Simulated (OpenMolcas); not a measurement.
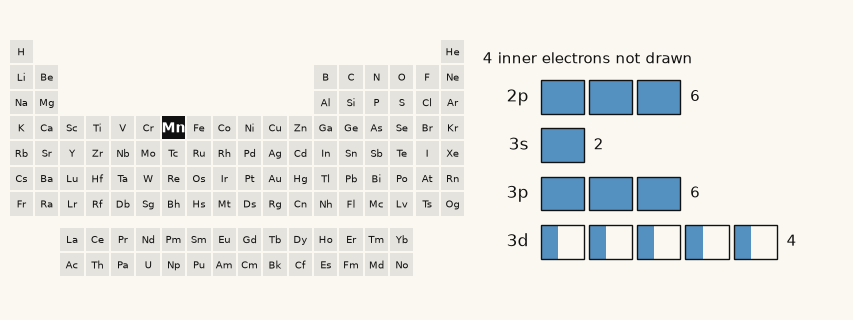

Left, the place of manganese in the periodic table; right, the outer shells of the leading configuration of the lowest level: a box for each of the 2l + 1 orbitals, shaded by the share of the shell that is filled, with the electron count at the right.

Mn³⁺: multiconfigurational calculation (part 1 of 2)

Mn³⁺, among 6 point charges of −1.5 e at 2.02 Å, trigonal prism (D3h), axial distortion 0.94, whose field is part of the energies. Computed at this level: state-averaged CASSCF, active space 4 electrons in the shell 3d, basis ANO-RCC-VDZP, DKH2 scalar Hamiltonian, spin-orbit coupling by RASSI with atomic mean-field integrals (OpenMolcas).

**Input**
```
&GATEWAY
Coord
1

Mn 0.0 0.0 0.0
Basis=ANO-RCC-VDZP
Group=NoSym
NoMove
AngMom=0.0 0.0 0.0
AMFI
XField
6 Angstrom 0
1.456833 0.000000 1.399299 -1.500000
-0.728416 1.261654 1.399299 -1.500000
-0.728416 -1.261654 1.399299 -1.500000
1.456833 0.000000 -1.399299 -1.500000
-0.728416 1.261654 -1.399299 -1.500000
-0.728416 -1.261654 -1.399299 -1.500000
&SEWARD
&RASSCF
FileOrb=start.orb
Symmetry=1
Spin=5
nActEl=4 0 0
Inactive=9
Ras2=5
CIRoot=5 5 1
SDav=5
CIMx=300
Iter=120 100
PrWF=0.3
OrbListing=Nothing
MaxOrb=0
>>> COPY $Project.JobIph JOB001
&RASSCF
FileOrb=start.orb
Symmetry=1
Spin=3
nActEl=4 0 0
Inactive=9
Ras2=5
CIRoot=45 45 1
SDav=45
CIMx=300
Iter=120 100
PrWF=0.3
OrbListing=Nothing
MaxOrb=0
>>> COPY $Project.JobIph JOB002
&RASSCF
FileOrb=start.orb
Symmetry=1
Spin=1
nActEl=4 0 0
Inactive=9
Ras2=5
CIRoot=50 50 1
SDav=50
CIMx=300
Iter=120 100
PrWF=0.3
OrbListing=Nothing
MaxOrb=0
>>> COPY $Project.JobIph JOB003
&RASSI
NrOfJobIphs=3 5 45 50
1 2 3 4 5
1 2 3 4 5 6 7 8 9 10 11 12 13 14 15 16 17 18 19 20 21 22 23 24 25 26 27
28 29 30 31 32 33 34 35 36 37 38 39 40 41 42 43 44 45
1 2 3 4 5 6 7 8 9 10 11 12 13 14 15 16 17 18 19 20 21 22 23 24 25 26 27
28 29 30 31 32 33 34 35 36 37 38 39 40 41 42 43 44 45 46 47 48 49 50
IphNames
JOB001
JOB002
JOB003
EJob
SpinOrbit
DIPRint=1.0
SOCoupling=1000.0
Subsets=2
Property=9
'ANGMOM' 1 'ANGMOM' 2 'ANGMOM' 3 'MLTPL  1' 1 'MLTPL  1' 2 'MLTPL  1' 3
'AMFI' 1 'AMFI' 2 'AMFI' 3
SOProperty=3
'ANGMOM' 1 'ANGMOM' 2 'ANGMOM' 3
```

The file start.orb holds starting orbitals from an earlier step. A driver script formed the levels outside the program, from RASSI's spin-orbit matrix and the active-space energies, averaged over the components of each term or state.

Command:
```bash
OMP_NUM_THREADS=1 MOLCAS_MEM=1689 MOLCAS_PROJECT=a pymolcas a.inp > a.log  # once for each step of the input, in one work folder
```

**Log (extracts)**
```
--- SEWARD ---
Basis set label: MN.ANO-RCC...5S4P2D1F.

      Electronic valence basis set:
      ------------------
      Associated Effective Charge  25.000000 au
      Associated Actual Charge     25.000000 au
      Nuclear Model: Point charge

      Shell  nPrim  nBasis  Cartesian Spherical Contaminant
         s      21       5        X
         p      15       4        X
         d      10       2                 X
         f       6       1                 X
                  Relativistic Douglas-Kroll-Hess integrals:
                    - DKH order of Hamiltonian: 2
                    - DKH order of Properties : 0
                  Atomic mean-field integrals
--- RASSCF ---
Wave function specifications:
      -----------------------------

      Number of closed shell electrons          18
      Number of electrons in active shells       4
      Max number of holes in RAS1 space          0
      Max nr of electrons in RAS3 space          0
      Number of inactive orbitals                9
      Number of active orbitals                  5
      Number of secondary orbitals              20
      Spin quantum number                      2.0
      State symmetry                             1
Orbital specifications:
      -----------------------

      Symmetry species                           1
                                                 a
      Frozen orbitals                            0
      Inactive orbitals                          9
      Active orbitals                            5
      RAS1 orbitals                              0
      RAS2 orbitals                              5
      RAS3 orbitals                              0
      Secondary orbitals                        20
      Deleted orbitals                           0
      Number of basis functions                 34
      Number of CSFs                             5
      Number of root(s) required                 5
      Iter CI   SX   CI       RASSCF       Energy    max ROT     max BLB   max BLB  Level Ln srch  Step   QN
          iter iter root      energy       change     param      element    value   shift minimum  type update
 Nr of preliminary CI iterations:   1
      Total energies have been shifted. Add                -1000.00 au
        1   1    7    0  -162.29812219    0.00E+00   1.81E-01*   9  22 1 -3.49E-01*  0.00   0.00    SX    NO
        2   1    8    0  -162.45203330   -1.54E-01* -6.32E-02    7  20 1  2.32E-01*  0.25   0.00    SX    NO
        3   1    7    0  -162.47471774   -2.27E-02* -3.15E-02    9  22 1 -7.69E-02*  0.11   0.00    SX    NO
        4   1    7    0  -162.47825586   -3.54E-03* -1.58E-02    7  20 1  4.19E-02*  0.17   0.00    SX    NO
        5   1    7    0  -162.47924897   -9.93E-04* -5.15E-03    9  22 1 -2.04E-02*  0.14   0.67    QN   YES
        6   1    5    0  -162.47957551   -3.27E-04* -6.18E-04    9  22 1 -4.68E-04*  0.15   1.01    QN   YES
        7   1    5    0  -162.47957572   -2.17E-07* -2.41E-04   12  16 1 -1.34E-04*  0.15   0.69    QN   YES
        8   1    4    0  -162.47957578   -6.21E-08*  3.92E-06    7  14 1  1.23E-05   0.15   1.00    QN   YES
        9   1    3    0  -162.47957578   -1.79E-10   1.93E-06    7  14 1  4.13E-06   0.15   1.31    QN   YES
      Convergence after  9 iterations
       10   1    3    0  -162.47957578   -1.96E-11   1.93E-06    7  17 1  2.17E-07   0.15   1.31    QN   YES
      Natural orbitals and occupation numbers for root  1
      sym 1:   1.000000   0.000000   1.000000   1.000000   1.000000
      Natural orbitals and occupation numbers for root  2
      sym 1:   1.000000   1.000000   1.000000   0.000000   1.000000
      Natural orbitals and occupation numbers for root  3
      sym 1:   1.000000   1.000000   0.000000   1.000000   1.000000
::    RASSCF root number  1 Total energy:  -1162.48964699
::    RASSCF root number  2 Total energy:  -1162.48964697
::    RASSCF root number  3 Total energy:  -1162.48672518
::    RASSCF root number  4 Total energy:  -1162.46592989
::    RASSCF root number  5 Total energy:  -1162.46592989
--- RASSCF ---
Wave function specifications:
      -----------------------------

      Number of closed shell electrons          18
      Number of electrons in active shells       4
      Max number of holes in RAS1 space          0
      Max nr of electrons in RAS3 space          0
      Number of inactive orbitals                9
      Number of active orbitals                  5
      Number of secondary orbitals              20
      Spin quantum number                      1.0
      State symmetry                             1
Orbital specifications:
      -----------------------

      Symmetry species                           1
                                                 a
      Frozen orbitals                            0
      Inactive orbitals                          9
      Active orbitals                            5
      RAS1 orbitals                              0
      RAS2 orbitals                              5
      RAS3 orbitals                              0
      Secondary orbitals                        20
      Deleted orbitals                           0
      Number of basis functions                 34
      Number of CSFs                            45
      Number of root(s) required                45
      Iter CI   SX   CI       RASSCF       Energy    max ROT     max BLB   max BLB  Level Ln srch  Step   QN
          iter iter root      energy       change     param      element    value   shift minimum  type update
 Nr of preliminary CI iterations:   1
      Total energies have been shifted. Add                -1000.00 au
        1   1    7    0  -162.31568783    0.00E+00  -1.69E-02   10  23 1 -1.76E-02*  0.15   0.00    SX    NO
        2   1    7    0  -162.31677170   -1.08E-03*  5.17E-03    9  22 1 -1.98E-02*  0.12   0.00    SX    NO
        3   1    7    0  -162.31691567   -1.44E-04*  3.35E-03    7  20 1  7.19E-03*  0.13   0.00    SX    NO
        4   1    6    0  -162.31695203   -3.64E-05*  1.64E-03    7  20 1 -4.29E-03*  0.13   0.00    SX    NO
        5   1    6    0  -162.31696183   -9.80E-06* -5.77E-04    7  20 1  2.17E-03*  0.13   0.65    QN   YES
        6   1    4    0  -162.31696562   -3.79E-06* -8.63E-06   10  23 1 -6.80E-06   0.13   1.00    QN   YES
        7   1    3    0  -162.31696562   -2.44E-10   2.83E-06    9  22 1 -2.86E-06   0.13   0.94    QN   YES
      Convergence after  7 iterations
        8   1    3    0  -162.31696562   -1.34E-11   2.83E-06    9  22 1 -3.18E-07   0.13   0.94    QN   YES
      Natural orbitals and occupation numbers for root  1
      sym 1:   1.000640   0.500001   1.000000   0.499999   0.999360
      Natural orbitals and occupation numbers for root  2
      sym 1:   0.999360   0.500001   1.000000   0.499999   1.000640
      Natural orbitals and occupation numbers for root  3
      sym 1:   1.723744   0.184066   0.954064   0.184063   0.954064
::    RASSCF root number  1 Total energy:  -1162.38473624
::    RASSCF root number  2 Total energy:  -1162.38473624
::    RASSCF root number  3 Total energy:  -1162.37980165
::    RASSCF root number  4 Total energy:  -1162.37850938
::    RASSCF root number  5 Total energy:  -1162.37850938
::    RASSCF root number  6 Total energy:  -1162.37809104
::    RASSCF root number  7 Total energy:  -1162.37807879
::    RASSCF root number  8 Total energy:  -1162.37607471
::    RASSCF root number  9 Total energy:  -1162.37607469
::    RASSCF root number 10 Total energy:  -1162.37580257
::    RASSCF root number 11 Total energy:  -1162.37580257
::    RASSCF root number 12 Total energy:  -1162.36996241
::    RASSCF root number 13 Total energy:  -1162.36996241
::    RASSCF root number 14 Total energy:  -1162.36201904
::    RASSCF root number 15 Total energy:  -1162.36201903
::    RASSCF root number 16 Total energy:  -1162.36161004
::    RASSCF root number 17 Total energy:  -1162.36159928
::    RASSCF root number 18 Total energy:  -1162.36159928
::    RASSCF root number 19 Total energy:  -1162.35632853
::    RASSCF root number 20 Total energy:  -1162.35627751
::    RASSCF root number 21 Total energy:  -1162.35405499
::    RASSCF root number 22 Total energy:  -1162.34633018
::    RASSCF root number 23 Total energy:  -1162.34286527
::    RASSCF root number 24 Total energy:  -1162.34284349
::    RASSCF root number 25 Total energy:  -1162.34082513
::    RASSCF root number 26 Total energy:  -1162.34082513
::    RASSCF root number 27 Total energy:  -1162.33760373
::    RASSCF root number 28 Total energy:  -1162.33760373
::    RASSCF root number 29 Total energy:  -1162.33575009
::    RASSCF root number 30 Total energy:  -1162.33575009
--- RASSCF ---
Wave function specifications:
      -----------------------------

      Number of closed shell electrons          18
      Number of electrons in active shells       4
      Max number of holes in RAS1 space          0
      Max nr of electrons in RAS3 space          0
      Number of inactive orbitals                9
      Number of active orbitals                  5
      Number of secondary orbitals              20
      Spin quantum number                      0.0
      State symmetry                             1
Orbital specifications:
      -----------------------

      Symmetry species                           1
                                                 a
      Frozen orbitals                            0
      Inactive orbitals                          9
      Active orbitals                            5
      RAS1 orbitals                              0
      RAS2 orbitals                              5
      RAS3 orbitals                              0
      Secondary orbitals                        20
      Deleted orbitals                           0
      Number of basis functions                 34
      Number of CSFs                            50
      Number of root(s) required                50
      Iter CI   SX   CI       RASSCF       Energy    max ROT     max BLB   max BLB  Level Ln srch  Step   QN
          iter iter root      energy       change     param      element    value   shift minimum  type update
 Nr of preliminary CI iterations:   1
      Total energies have been shifted. Add                -1000.00 au
        1   1    7    0  -162.23630210    0.00E+00  -5.99E-03   11  26 1 -6.82E-03*  0.13   0.00    SX    NO
        2   1    7    0  -162.23657237   -2.70E-04*  1.96E-03    9  22 1 -1.02E-02*  0.12   0.00    SX    NO
        3   1    6    0  -162.23661053   -3.82E-05* -1.26E-03    7  20 1  3.84E-03*  0.12   0.00    SX    NO
        4   1    6    0  -162.23662054   -1.00E-05*  6.38E-04    8  21 1 -2.31E-03*  0.12   0.00    SX    NO
        5   1    6    0  -162.23662336   -2.82E-06* -2.26E-04    8  21 1  1.20E-03*  0.12   0.65    QN   YES
        6   1    3    0  -162.23662450   -1.14E-06* -1.40E-06    9  19 1  3.42E-06   0.12   1.00    QN   YES
        7   1    3    0  -162.23662450   -3.59E-11   5.09E-07    9  22 1 -1.10E-06   0.12   1.15    QN   YES
      Convergence after  7 iterations
        8   1    3    0  -162.23662450   -6.82E-13   5.09E-07   12  16 1 -4.78E-08   0.12   1.15    QN   YES
      Natural orbitals and occupation numbers for root  1
      sym 1:   0.125543   0.126346   0.997601   1.752911   0.997599
      Natural orbitals and occupation numbers for root  2
      sym 1:   0.125544   0.126345   0.997600   1.752911   0.997600
      Natural orbitals and occupation numbers for root  3
      sym 1:   0.500002   0.499999   1.001012   0.999999   0.998988
::    RASSCF root number  1 Total energy:  -1162.33247924
::    RASSCF root number  2 Total energy:  -1162.33247924
::    RASSCF root number  3 Total energy:  -1162.33097427
::    RASSCF root number  4 Total energy:  -1162.33097427
::    RASSCF root number  5 Total energy:  -1162.32719079
::    RASSCF root number  6 Total energy:  -1162.32719073
::    RASSCF root number  7 Total energy:  -1162.32523809
::    RASSCF root number  8 Total energy:  -1162.32514631
::    RASSCF root number  9 Total energy:  -1162.32510595
::    RASSCF root number 10 Total energy:  -1162.32088156
::    RASSCF root number 11 Total energy:  -1162.32088156
::    RASSCF root number 12 Total energy:  -1162.31972935
::    RASSCF root number 13 Total energy:  -1162.31972935
::    RASSCF root number 14 Total energy:  -1162.31200667
::    RASSCF root number 15 Total energy:  -1162.31200666
::    RASSCF root number 16 Total energy:  -1162.31089458
::    RASSCF root number 17 Total energy:  -1162.30817768
::    RASSCF root number 18 Total energy:  -1162.30817768
::    RASSCF root number 19 Total energy:  -1162.30639054
::    RASSCF root number 20 Total energy:  -1162.30639054
::    RASSCF root number 21 Total energy:  -1162.30318241
::    RASSCF root number 22 Total energy:  -1162.30314444
::    RASSCF root number 23 Total energy:  -1162.28774582
::    RASSCF root number 24 Total energy:  -1162.28396311
::    RASSCF root number 25 Total energy:  -1162.28396311
::    RASSCF root number 26 Total energy:  -1162.27150303
::    RASSCF root number 27 Total energy:  -1162.27150303
::    RASSCF root number 28 Total energy:  -1162.25285550
::    RASSCF root number 29 Total energy:  -1162.25284286
::    RASSCF root number 30 Total energy:  -1162.25181451
```

(Continued in part 2.) Outcome of the run: converged.

The OpenMolcas run behind this took 19 s (wall time) on one thread of Arm Neoverse V2. The host was shared with other jobs, which can slow a run.
